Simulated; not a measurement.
# The series with 3 electrons, Li to Lr¹⁰⁰⁺

Aim: how levels and radii change as the nucleus grows at a fixed number of electrons, each ion in its NIST ground configuration.

Program: a radial shooting solver on a logarithmic mesh, Libxc functionals. Level of theory: Dirac Kohn-Sham, BLYP, spin-unpolarised, spherical densities, finite nucleus. These are calculated values, not measurements, unless marked.

### Step 1. The atom as given

```
electrons     : 3
ions          : Li, O⁵⁺, Al¹⁰⁺, Ar¹⁵⁺, V²⁰⁺, Ni²⁵⁺, As³⁰⁺, Sr³⁵⁺, Tc⁴⁰⁺, Cd⁴⁵⁺, I⁵⁰⁺, Ce⁵⁵⁺, Eu⁶⁰⁺, Er⁶⁵⁺, Ta⁷⁰⁺, Pt⁷⁵⁺, Bi⁸⁰⁺, Ra⁸⁵⁺, Np⁹⁰⁺, Cf⁹⁵⁺, Lr¹⁰⁰⁺
configuration : NIST ground configuration of each
```

### Step 2. Li, [He] 2s1

Input:

```text
Z 3
configuration [He] 2s1
relativity Dirac
functional b88,lyp
spin unpolarised
j_filling energy
nucleus finite rms 2.444 fm
c 137.035999084
```

### Step 3. O⁵⁺, [He] 2s1

Input:

```text
Z 8
configuration [He] 2s1 2p0 3s0 3d0
relativity Dirac
functional b88,lyp
spin unpolarised
j_filling energy
nucleus finite rms 2.6991 fm
c 137.035999084
```

### Step 4. Al¹⁰⁺, [He] 2s1

Input:

```text
Z 13
configuration [He] 2s1 2p0 3s0 3d0
relativity Dirac
functional b88,lyp
spin unpolarised
j_filling energy
nucleus finite rms 3.061 fm
c 137.035999084
```

### Step 5. Ar¹⁵⁺, [He] 2s1

Input:

```text
Z 18
configuration [He] 2s1 2p0 3s0 3d0
relativity Dirac
functional b88,lyp
spin unpolarised
j_filling energy
nucleus finite rms 3.4274 fm
c 137.035999084
```

### Step 6. V²⁰⁺, [He] 2s1

Input:

```text
Z 23
configuration [He] 2s1 2p0 3s0 3d0
relativity Dirac
functional b88,lyp
spin unpolarised
j_filling energy
nucleus finite rms 3.6002 fm
c 137.035999084
```

### Step 7. Ni²⁵⁺, [He] 2s1

Input:

```text
Z 28
configuration [He] 2s1 2p0 3s0 3d0
relativity Dirac
functional b88,lyp
spin unpolarised
j_filling energy
nucleus finite rms 3.7757 fm
c 137.035999084
```

### Step 8. As³⁰⁺, [He] 2s1

Input:

```text
Z 33
configuration [He] 2s1 2p0 3s0 3d0
relativity Dirac
functional b88,lyp
spin unpolarised
j_filling energy
nucleus finite rms 4.0968 fm
c 137.035999084
```

### Step 9. Sr³⁵⁺, [He] 2s1

Input:

```text
Z 38
configuration [He] 2s1 2p0 3s0 3d0
relativity Dirac
functional b88,lyp
spin unpolarised
j_filling energy
nucleus finite rms 4.224 fm
c 137.035999084
```

### Step 10. Tc⁴⁰⁺, [He] 2s1

Input:

```text
Z 43
configuration [He] 2s1 2p0 3s0 3d0
relativity Dirac
functional b88,lyp
spin unpolarised
j_filling energy
nucleus finite rms 4.4112 fm
c 137.035999084
```

### Step 11. Cd⁴⁵⁺, [He] 2s1

Input:

```text
Z 48
configuration [He] 2s1 2p0 3s0 3d0
relativity Dirac
functional b88,lyp
spin unpolarised
j_filling energy
nucleus finite rms 4.6087 fm
c 137.035999084
```

### Step 12. I⁵⁰⁺, [He] 2s1

Input:

```text
Z 53
configuration [He] 2s1 2p0 3s0 3d0
relativity Dirac
functional b88,lyp
spin unpolarised
j_filling energy
nucleus finite rms 4.75 fm
c 137.035999084
```

### Step 13. Ce⁵⁵⁺, [He] 2s1

Input:

```text
Z 58
configuration [He] 2s1 2p0 3s0 3d0
relativity Dirac
functional b88,lyp
spin unpolarised
j_filling energy
nucleus finite rms 4.8771 fm
c 137.035999084
```

### Step 14. Eu⁶⁰⁺, [He] 2s1

Input:

```text
Z 63
configuration [He] 2s1 2p0 3s0 3d0
relativity Dirac
functional b88,lyp
spin unpolarised
j_filling energy
nucleus finite rms 5.1115 fm
c 137.035999084
```

### Step 15. Er⁶⁵⁺, [He] 2s1

Input:

```text
Z 68
configuration [He] 2s1 2p0 3s0 3d0
relativity Dirac
functional b88,lyp
spin unpolarised
j_filling energy
nucleus finite rms 5.2516 fm
c 137.035999084
```

### Step 16. Ta⁷⁰⁺, [He] 2s1

Input:

```text
Z 73
configuration [He] 2s1 2p0 3s0 3d0
relativity Dirac
functional b88,lyp
spin unpolarised
j_filling energy
nucleus finite rms 5.3507 fm
c 137.035999084
```

### Step 17. Pt⁷⁵⁺, [He] 2s1

Input:

```text
Z 78
configuration [He] 2s1 2p0 3s0 3d0
relativity Dirac
functional b88,lyp
spin unpolarised
j_filling energy
nucleus finite rms 5.427 fm
c 137.035999084
```

### Step 18. Bi⁸⁰⁺, [He] 2s1

Input:

```text
Z 83
configuration [He] 2s1 2p0 3s0 3d0
relativity Dirac
functional b88,lyp
spin unpolarised
j_filling energy
nucleus finite rms 5.5211 fm
c 137.035999084
```

### Step 19. Ra⁸⁵⁺, [He] 2s1

Input:

```text
Z 88
configuration [He] 2s1 2p0 3s0 3d0
relativity Dirac
functional b88,lyp
spin unpolarised
j_filling energy
nucleus finite rms 5.7211 fm
c 137.035999084
```

### Step 20. Np⁹⁰⁺, [He] 2s1

Input:

```text
Z 93
configuration [He] 2s1 2p0 3s0 3d0
relativity Dirac
functional b88,lyp
spin unpolarised
j_filling energy
nucleus finite rms 5.7436 fm
c 137.035999084
```

### Step 21. Cf⁹⁵⁺, [He] 2s1

Input:

```text
Z 98
configuration [He] 2s1 2p0 3s0 3d0
relativity Dirac
functional b88,lyp
spin unpolarised
j_filling energy
nucleus finite rms 5.8435 fm
c 137.035999084
```

### Step 22. Lr¹⁰⁰⁺, [He] 2s1

Input:

```text
Z 103
configuration [He] 2s1 2p0 3s0 3d0
relativity Dirac
functional b88,lyp
spin unpolarised
j_filling energy
nucleus finite rms 5.9465 fm
c 137.035999084
```

**Question.** What will these runs give? Wanted: for each run, ion; E; ε(1s1/2); ε(2s1/2); <r>(2s1/2).

As calculated:

```
   ion  E (hartree)  ε(1s1/2) (eV)  ε(2s1/2) (eV)  <r>(2s1/2) (bohr)
    Li     -7.47581        -52.065         -2.754              3.885
   O⁵⁺    -64.22825        -656.05        -125.95             0.8951
 Al¹⁰⁺   -177.51774        -1943.8        -420.34             0.5105
 Ar¹⁵⁺   -347.82534        -3920.2        -887.24             0.3566
  V²⁰⁺   -575.87657        -6593.5        -1529.1             0.2734
 Ni²⁵⁺   -862.65805        -9975.1        -2349.5             0.2211
 As³⁰⁺  -1209.43864       -14079.6        -3352.8             0.1852
 Sr³⁵⁺  -1617.80140       -18925.2        -4544.7             0.1588
 Tc⁴⁰⁺  -2089.67464         -24534        -5932.1             0.1387
 Cd⁴⁵⁺  -2627.38377         -30934        -7523.5             0.1227
  I⁵⁰⁺  -3233.71494         -38155        -9328.8             0.1096
 Ce⁵⁵⁺   -3911.9864         -46238       -11360.3            0.09876
 Eu⁶⁰⁺   -4666.1244         -55227       -13632.3            0.08954
 Er⁶⁵⁺   -5500.8754         -65177       -16162.4            0.08159
 Ta⁷⁰⁺   -6421.8924         -76154       -18971.3            0.07464
 Pt⁷⁵⁺   -7435.9888         -88235         -22085            0.06848
 Bi⁸⁰⁺   -8551.3809        -101516         -25533            0.06297
 Ra⁸⁵⁺   -9777.8740        -116108         -29355            0.05799
 Np⁹⁰⁺  -11128.6164        -132163         -33598            0.05343
 Cf⁹⁵⁺  -12618.4302        -149851         -38322            0.04924
Lr¹⁰⁰⁺  -14267.0151        -169394         -43604            0.04534
```

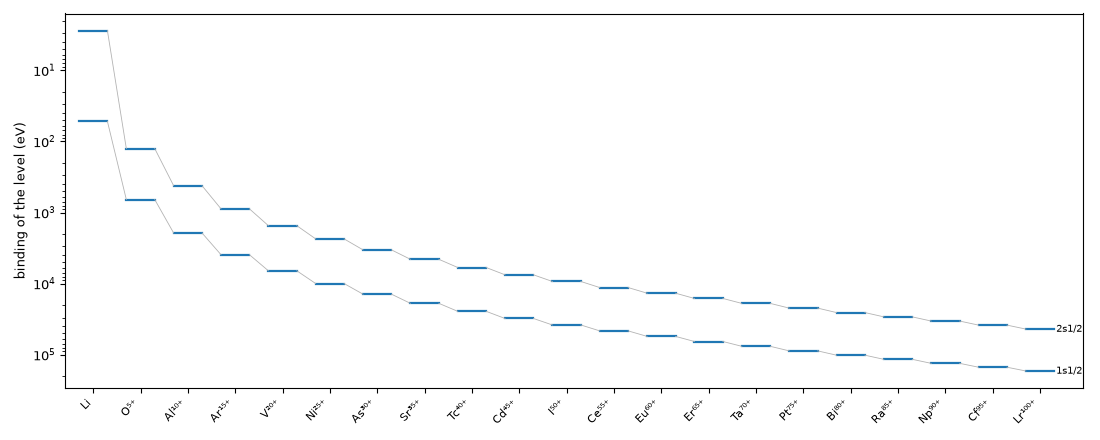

The outer levels along the series, on a logarithmic scale; empty levels red.

**Reading.** Between Li and Lr¹⁰⁰⁺, 2s1/2 binds 15833 times more strongly and its mean radius falls by a factor 85.7. The order of these tabulated levels, which need not hold every outer shell, does not change along the series.

Run times: 21 timed runs behind this needed 0.03 to 0.04 s of wall time each (median 0.03 s), on one thread (processor not recorded).
